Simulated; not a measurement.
# VF3: energies, forces and stress near the listed structure

Aim: see how energy, forces, stress and gap of VF3 answer to further strains and shifts, other functionals. Nothing is relaxed unless a step says so.

Method: DFT PBE, scalar-relativistic, plane waves, PAW.

### Step 1. The structure to begin with

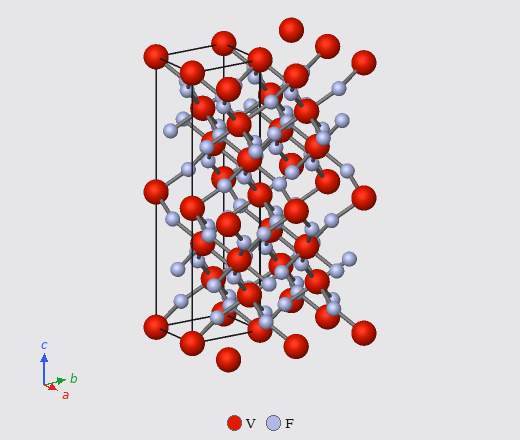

Start, viewed slightly off an axis; vanadium red, fluorine light blue. 2×2×1 cells are drawn. Atoms on the faces are drawn again on the opposite ones. The cell drawn here is the conventional one.

Coordinates:

```
CELL_PARAMETERS angstrom
2.58400 1.49187 4.47933
-2.58400 1.49187 4.47933
0.00000 -2.98375 4.47933
ATOMIC_POSITIONS crystal
V 0.50000 0.50000 0.50000
V 0.00000 0.00000 0.00000
F 0.15010 0.34990 0.75000
F 0.75000 0.15010 0.34990
F 0.34990 0.75000 0.15010
F 0.84990 0.65010 0.25000
F 0.25000 0.84990 0.65010
F 0.65010 0.25000 0.84990
```

The structure comes from the Crystallography Open Database.

### Step 2. Quick check of gap, pressure and forces

input.yaml

```yaml
crystal:
  lattice:
    - [2.5840001544, 1.4918731847, 4.47933]
    - [-2.5840001544, 1.4918731847, 4.47933]
    - [0.0, -2.9837463695, 4.47933]
  atoms:
    - { symbol: V, position: [0.5, 0.5, 0.5], spin: 2.0 }
    - { symbol: V, position: [0.0, 0.0, 0.0], spin: 2.0 }
    - { symbol: F, position: [0.1501, 0.3499, 0.75] }
    - { symbol: F, position: [0.75, 0.1501, 0.3499] }
    - { symbol: F, position: [0.3499, 0.75, 0.1501] }
    - { symbol: F, position: [0.8499, 0.6501, 0.25] }
    - { symbol: F, position: [0.25, 0.8499, 0.6501] }
    - { symbol: F, position: [0.6501, 0.25, 0.8499] }
basis:
  ecutwfc: 420
kpoints:
  mp_grid: { grid: [6, 6, 6] }
hamiltonian:
  xc: pbe
scf:
  occupations: { method: gaussian, width: 0.1 }
  lower_state_search: "off"
output:
  forces: true
  stress: true
  eigenvalues: true
  populations: true
magnetization:
  spin_polarized: true
```

The run is started by

```sh
$ dft run input.yaml --threads 1 --pin off --max-ram 2560MiB --backend cpu --events-out ev --progress --plain --runs-dir out
```

Standard output:

```text
Warning: RAYON_NUM_THREADS=1 ignored (pool sized by the plan → 1); use --threads N
Engine: dft, x86_64-unknown-linux-gnu
Pseudopotentials: kind: paw
Pseudopotential: V, paw, valence charge 13, recommended cutoff 420 eV (normal), V.paw
Pseudopotential: F, paw, valence charge 7, recommended cutoff 420 eV (normal), F.paw
Functional definition: PBE
  parameter kappa = 0.804
  parameter beta = 0.06672455060314922
  exchange = pbe_x(kappa = kappa, mu = beta*pi^2/3)
  correlation = pbe_c(beta = beta)
Crystal: 8 atoms, lattice volume = 103.607 Å³
Basis set: ecut = 420 eV, 2001 PW (Γ), exchange–correlation on 72×72×72 points (8 copies of the dense FFT grid, shifted against one another)
Bands: 44, of which v1, the nominal top of the filled ones, is band 34 counted from 1 (33 counted from 0)
Symmetry: 12 space group operations
Space group: R-3c (ITA 167), of the structure as read, at distance tolerance 4.7e-5 Å
Magnetic group: BNS 167.103 (UNI 1333), of the structure as read, at distance tolerance 4.7e-5 Å
k-points: 32 of 216
Non-local potential: V, projectors of the file, l = 0: 3, l = 1: 2, l = 2: 3, l = 3: 1
Non-local potential: F, projectors of the file, l = 0: 2, l = 1: 2, l = 2: 1
PAW form: soft (Blöchl's): semilocal exchange-correlation on the pseudo side does not see the compensation charge
PAW one-centre angular grid: V, 590 points (default); XC on 64 Gauss nodes
PAW one-centre angular grid: F, 110 points (default); XC on 64 Gauss nodes
Initial density: superposition of atomic densities (chi_scale 0.1, normalization cell, long waves kept (reshape's long-wave potential 0.01 eV rms))
Starting moments: Σ|m| = 4 μB on 2 of 8 sites
Initial wavefunctions: pseudopotential atomic-orbital guess
Functional: x = pbe(κ = 0.804, μ = 0.2195149727645171), c = pbe(β = 0.06672455060314922)
SCF iter   1: F=—  HF=-10691.774765 eV  |F-HF|=—  |Δ(HF+E_count)|=         —  Δρ=1.54e-1 (↑1.54e-1 ↓1.48e-1)  dr2=1.05e2  dr2_m=1.58e-1  M=3.787 μB ∫|m|=4.051 μB  β_m=1.00  ethr=3.10e-3  ⟨swp⟩=6.3  Hψ=10512  notcnv=0
preconditioner: auto → Kerker (q_TF=auto, 2.543 Å⁻¹)  [metal: Δε(μ)=0.003 eV  Ē_g=10.165 eV  σ=0.100 eV  W_gap=0.02  n_scr=26 (ndim 8)  ℏωp=26.3 eV  f_vac=0.112  D(μ)=6.13/eV (n_scr^D=58)]
spin=Collinear: Kerker preconditioning applied to the charge; magnetization (m = ρ↑ − ρ↓) channel mixes plain (no charge-response kernel on spin).
SCF iter   2: F=—  HF=-10681.615119 eV  |F-HF|=—  |Δ(HF+E_count)|=    1.02e1  Δρ=3.86e-2 (↑3.86e-2 ↓3.24e-2)  dr2=2.92e0  dr2_m=1.92e-1  M=4.000 μB ∫|m|=4.109 μB  β_m=1.00  ethr=3.10e-3  ⟨swp⟩=3.8  Hψ=6717  notcnv=0  defer=149
SCF iter   3: F=—  HF=-10681.397366 eV  |F-HF|=—  |Δ(HF+E_count)|=   2.18e-1  Δρ=1.98e-2 (↑1.98e-2 ↓1.81e-2)  dr2=1.34e0  dr2_m=8.70e-3  M=4.000 μB ∫|m|=4.137 μB  β_m=1.00  ethr=3.10e-3  ⟨swp⟩=3.0  Hψ=5439  notcnv=0  defer=180
SCF iter   4: F=—  HF=-10681.371192 eV  |F-HF|=—  |Δ(HF+E_count)|=   2.62e-2  Δρ=1.18e-2 (↑1.18e-2 ↓1.09e-2)  dr2=5.49e-1  dr2_m=1.27e-3  M=4.000 μB ∫|m|=4.140 μB  β_m=0.30  ethr=1.97e-3  ⟨swp⟩=2.0  Hψ=5053  notcnv=0  defer=180
Mixer restart at iter 4: flushing history
spin-set hold released at iteration 4 (site moments contracting): the magnetisation degrees of freedom join the quasi-Newton model from the next iteration; the mixer history was flushed
SCF iter   5: F=—  HF=-10681.341884 eV  |F-HF|=—  |Δ(HF+E_count)|=   2.93e-2  Δρ=6.21e-3 (↑6.21e-3 ↓5.62e-3)  dr2=2.29e-1  dr2_m=6.28e-4  M=4.000 μB ∫|m|=4.130 μB  β_m=0.47  ethr=8.08e-4  ⟨swp⟩=2.0  Hψ=3496  notcnv=0  defer=180
SCF iter   6: F=—  HF=-10681.369516 eV  |F-HF|=—  |Δ(HF+E_count)|=   2.76e-2  Δρ=3.61e-3 (↑3.61e-3 ↓3.25e-3)  dr2=9.82e-2  dr2_m=3.24e-4  M=4.000 μB ∫|m|=4.117 μB  β_m=0.71  ethr=3.37e-4  ⟨swp⟩=2.1  Hψ=3354  notcnv=0  defer=178
SCF iter   7: F=—  HF=-10681.379724 eV  |F-HF|=—  |Δ(HF+E_count)|=   1.02e-2  Δρ=1.11e-3 (↑1.07e-3 ↓1.11e-3)  dr2=1.09e-2  dr2_m=1.64e-5  M=4.000 μB ∫|m|=4.105 μB  β_m=0.85  ethr=1.44e-4  ⟨swp⟩=2.9  Hψ=4770  notcnv=0  defer=178
SCF iter   8: F=—  HF=-10681.389391 eV  |F-HF|=—  |Δ(HF+E_count)|=   9.67e-3  Δρ=5.92e-4 (↑5.92e-4 ↓3.93e-4)  dr2=1.15e-3  dr2_m=2.73e-5  M=4.000 μB ∫|m|=4.104 μB  β_m=0.89  ethr=1.61e-5  ⟨swp⟩=2.3  Hψ=4331  notcnv=0  defer=169
SCF iter   9: F=—  HF=-10681.390770 eV  |F-HF|=—  |Δ(HF+E_count)|=   1.38e-3  Δρ=1.92e-4 (↑1.92e-4 ↓1.48e-4)  dr2=1.13e-4  dr2_m=3.41e-6  M=4.000 μB ∫|m|=4.104 μB  β_m=0.94  ethr=1.69e-6  ⟨swp⟩=2.2  Hψ=4116  notcnv=0  defer=169
SCF iter  10: F=—  HF=-10681.391064 eV  |F-HF|=—  |Δ(HF+E_count)|=   2.95e-4  Δρ=7.55e-5 (↑7.55e-5 ↓7.06e-5)  dr2=2.27e-5  dr2_m=1.03e-7  M=4.000 μB ∫|m|=4.104 μB  β_m=0.97  ethr=1.67e-7  ⟨swp⟩=2.0  Hψ=3882  notcnv=0  defer=169
SCF iter  11: F=—  HF=-10681.391139 eV  |F-HF|=—  |Δ(HF+E_count)|=   7.53e-5  Δρ=1.40e-5 (↑1.40e-5 ↓1.01e-5)  dr2=4.19e-7  dr2_m=2.17e-8  M=4.000 μB ∫|m|=4.104 μB  β_m=0.98  ethr=3.34e-8  ⟨swp⟩=2.0  Hψ=3903  notcnv=0  defer=169
SCF iter  12: F=—  HF=-10681.391140 eV  |F-HF|=—  |Δ(HF+E_count)|=   1.03e-6  Δρ=8.20e-6 (↑8.20e-6 ↓5.12e-6)  dr2=1.17e-7  dr2_m=4.90e-9  M=4.000 μB ∫|m|=4.104 μB  β_m=0.99  ethr=1.47e-10  ⟨swp⟩=10.8  Hψ=11662  notcnv=0
SCF iter  13: F=-10681.391141 eV  HF=-10681.391140 eV  |F-HF|=8.41e-9  |Δ(HF+E_count)|=   7.32e-8  Δρ=2.12e-6 (↑2.12e-6 ↓1.82e-6)  dr2=7.26e-9  dr2_m=3.64e-10  M=4.000 μB ∫|m|=4.104 μB  ethr=1.47e-10  ⟨swp⟩=4.0  Hψ=9185  notcnv=0
SCF 1 converged in 13 iterations: F = -10681.391141 eV  dr2 = 7.26e-9
SCF converged after 13 iterations
Magnetization: 4.0000 μB (36.0000 up, 32.0000 down)
Absolute magnetization: 4.1117 μB (∫|ρ↑−ρ↓|, with the PAW one-centre terms)
Spin contamination: 0.0194 ħ² per cell (⟨S²⟩ above its minimum at these occupations)
Per-site moments (μB) at R_I (Å): [(1.525876133562496, 0.7984042517730967), (1.5258761335624975, 0.7984042517730968), (0.006766479525728383, 0.7984042517730969), (0.006766479525728349, 0.7984042517730967), (0.006766479525727955, 0.7984042517730967), (0.006766479525728147, 0.7984042517730969), (0.006766479525728232, 0.7984042517730968), (0.006766479525728289, 0.7984042517730969)]
Free energy (F): -10681.391141 eV
Harris-Foulkes:  -10681.391140 eV  (|F-HF|=8.41e-9)
Internal energy: -10681.366715 eV  (E = F + TS)
E sigma→0 (E₀):  -10681.378928 eV
Entropy (-TS):   -0.024426 eV (-3.053 meV/atom)
Fermi energy:    5.758907 eV
--- Per-component energies (eV) ---
  E_band       = -845.238075
  E_kinetic    = 1902.471400
  E_local      = -6988.933323  (includes V_loc(G=0)·N_el)
  E_nonlocal   = 351.387277
  E_hartree    = 2808.721641
  E_xc         = -734.734976
  E_vxc        = -937.627413  (∫ρ·V_xc dr)
  E_paw        = -3428.812937  (= ΣΔE_a)
  E_vpaw       = -789.994834  (= ΣTr[D̂ρ^β])
  E_aug_tail   = 0.012993  (compensation charges beyond the density's cutoff)
  E_ewald      = -4591.478789
  E_smearing   = -0.024426  (= −TS)
  E_closure    = -0.000000  (closes the sum)
  Σ components = -10681.391141   (vs F -10681.391141, Δ=0.00e0)
--- Forces (eV/Å), atoms counted from 1 ---
  atom   1  V     -0.00000000     0.00000000    -0.00000000
  atom   2  V     -0.00000000    -0.00000000     0.00000000
  atom   3  F     -0.04031948    -0.00000000    -0.00000000
  atom   4  F      0.02015974    -0.03491769    -0.00000000
  atom   5  F      0.02015974     0.03491769     0.00000000
  atom   6  F      0.04031948     0.00000000     0.00000000
  atom   7  F     -0.02015974     0.03491769     0.00000000
  atom   8  F     -0.02015974    -0.03491769    -0.00000000
  max |Σ_I F_I| component: 6.94e-18 eV/Å
--- Stress (GPa, compression-positive) ---
        1.943931      -0.000000      -0.000000
       -0.000000       1.943931      -0.000000
       -0.000000      -0.000000       2.124544
  P = ⅓ Tr σ = 2.0041 GPa (20.041 kbar)
--- Band table (eV; the first three rows and the last of 64) ---
  k-point 0 ↑: bands = ["-60.2572", "-60.2532", "-34.2055", "-34.1442", "-34.1316", "-34.1316", "-34.0747", "-34.0747", "-19.1280", "-18.5630", "-18.5630", "-18.3076", "-18.2854", "-18.2854", "-2.3819", "-2.0546", "-2.0546", "-1.3895", "-1.3507", "-1.3507", "-1.0281", "-1.0281", "-0.8460", "0.4990", "0.8532", "0.8532", "0.9400", "0.9915", "0.9915", "1.0018", "1.2191", "1.2191", "4.8463", "4.8463", "4.9295", "5.9159", "5.9159", "6.2731", "7.1993", "7.1993", "9.4875", "9.4875", "9.9403", "14.9844"]
  k-point 1 ↑: bands = ["-60.2569", "-60.2534", "-34.2015", "-34.1484", "-34.1279", "-34.1278", "-34.0787", "-34.0786", "-19.0736", "-18.5481", "-18.5462", "-18.3457", "-18.3212", "-18.3057", "-2.2889", "-1.9697", "-1.9659", "-1.3337", "-1.3050", "-1.2850", "-1.1155", "-1.0049", "-0.8698", "0.4117", "0.6399", "0.6642", "0.8518", "0.9248", "0.9267", "1.0463", "1.2062", "1.2253", "4.9609", "4.9699", "5.0438", "5.9278", "5.9281", "6.1929", "7.2800", "7.3066", "9.3072", "9.3187", "10.3160", "14.9884"]
  k-point 2 ↑: bands = ["-60.2562", "-60.2542", "-34.1903", "-34.1597", "-34.1178", "-34.1176", "-34.0894", "-34.0891", "-18.9238", "-18.5285", "-18.5006", "-18.4759", "-18.3688", "-18.3589", "-2.0424", "-1.7520", "-1.7457", "-1.3987", "-1.2881", "-1.2088", "-1.0595", "-0.8546", "-0.8395", "0.0530", "0.0758", "0.1576", "0.8402", "0.8895", "0.9572", "1.0518", "1.1454", "1.1829", "5.2469", "5.2538", "5.3257", "5.8404", "5.8428", "5.9720", "7.6124", "7.6816", "8.8213", "8.8682", "11.3151", "14.0865"]
  k-point 31 ↓: bands = ["-58.2799", "-58.2799", "-32.3383", "-32.3383", "-32.1315", "-32.1315", "-32.1315", "-32.1315", "-18.6904", "-18.6904", "-18.3944", "-18.3944", "-18.3944", "-18.3944", "-1.4396", "-1.4396", "-1.3683", "-1.3683", "-1.3683", "-1.3683", "-0.4166", "-0.4166", "-0.2248", "-0.2248", "-0.2248", "-0.2248", "0.8857", "0.8857", "1.0554", "1.0554", "1.0554", "1.0554", "7.6258", "7.6258", "7.8842", "7.8842", "7.8842", "7.8842", "9.1540", "9.1540", "9.1540", "9.1540", "12.5505", "12.5505"]
--- Löwdin populations: 8 sites ---
  site symbol       q [e]    m [muB]
     0      V     11.5055     1.9731
     1      V     11.5055     1.9731
     2      F      7.4706     0.0033
     3      F      7.4706     0.0033
     4      F      7.4706     0.0033
     5      F      7.4706     0.0033
     6      F      7.4706     0.0033
     7      F      7.4706     0.0033
  spilling = 0.002427 (of n_electrons = 68.000000)
```

Run time: 20 s. Hardware: 1 thread of an x86-64 CPU, shared host; peak memory 0.61 GiB.

By site:

| atom | moment in the atom's sphere (μB) | Löwdin electrons |
| --- | --- | --- |
| V1 | 1.53 | 11.51 |
| V2 | 1.53 | 11.51 |
| F3 | 0.01 | 7.47 |
| F4 | 0.01 | 7.47 |
| F5 | 0.01 | 7.47 |
| F6 | 0.01 | 7.47 |
| F7 | 0.01 | 7.47 |
| F8 | 0.01 | 7.47 |

The Löwdin counts miss 0.17 of the 68 electrons, which the atomic orbitals do not span, so they are no charges.

From the probe: pressure 2.0 GPa, largest force 0.04 eV/Å, gap on this mesh none (metal). By this gap the next run takes a mesh of 9×9×9.

(Continued in part 2 of 4.)
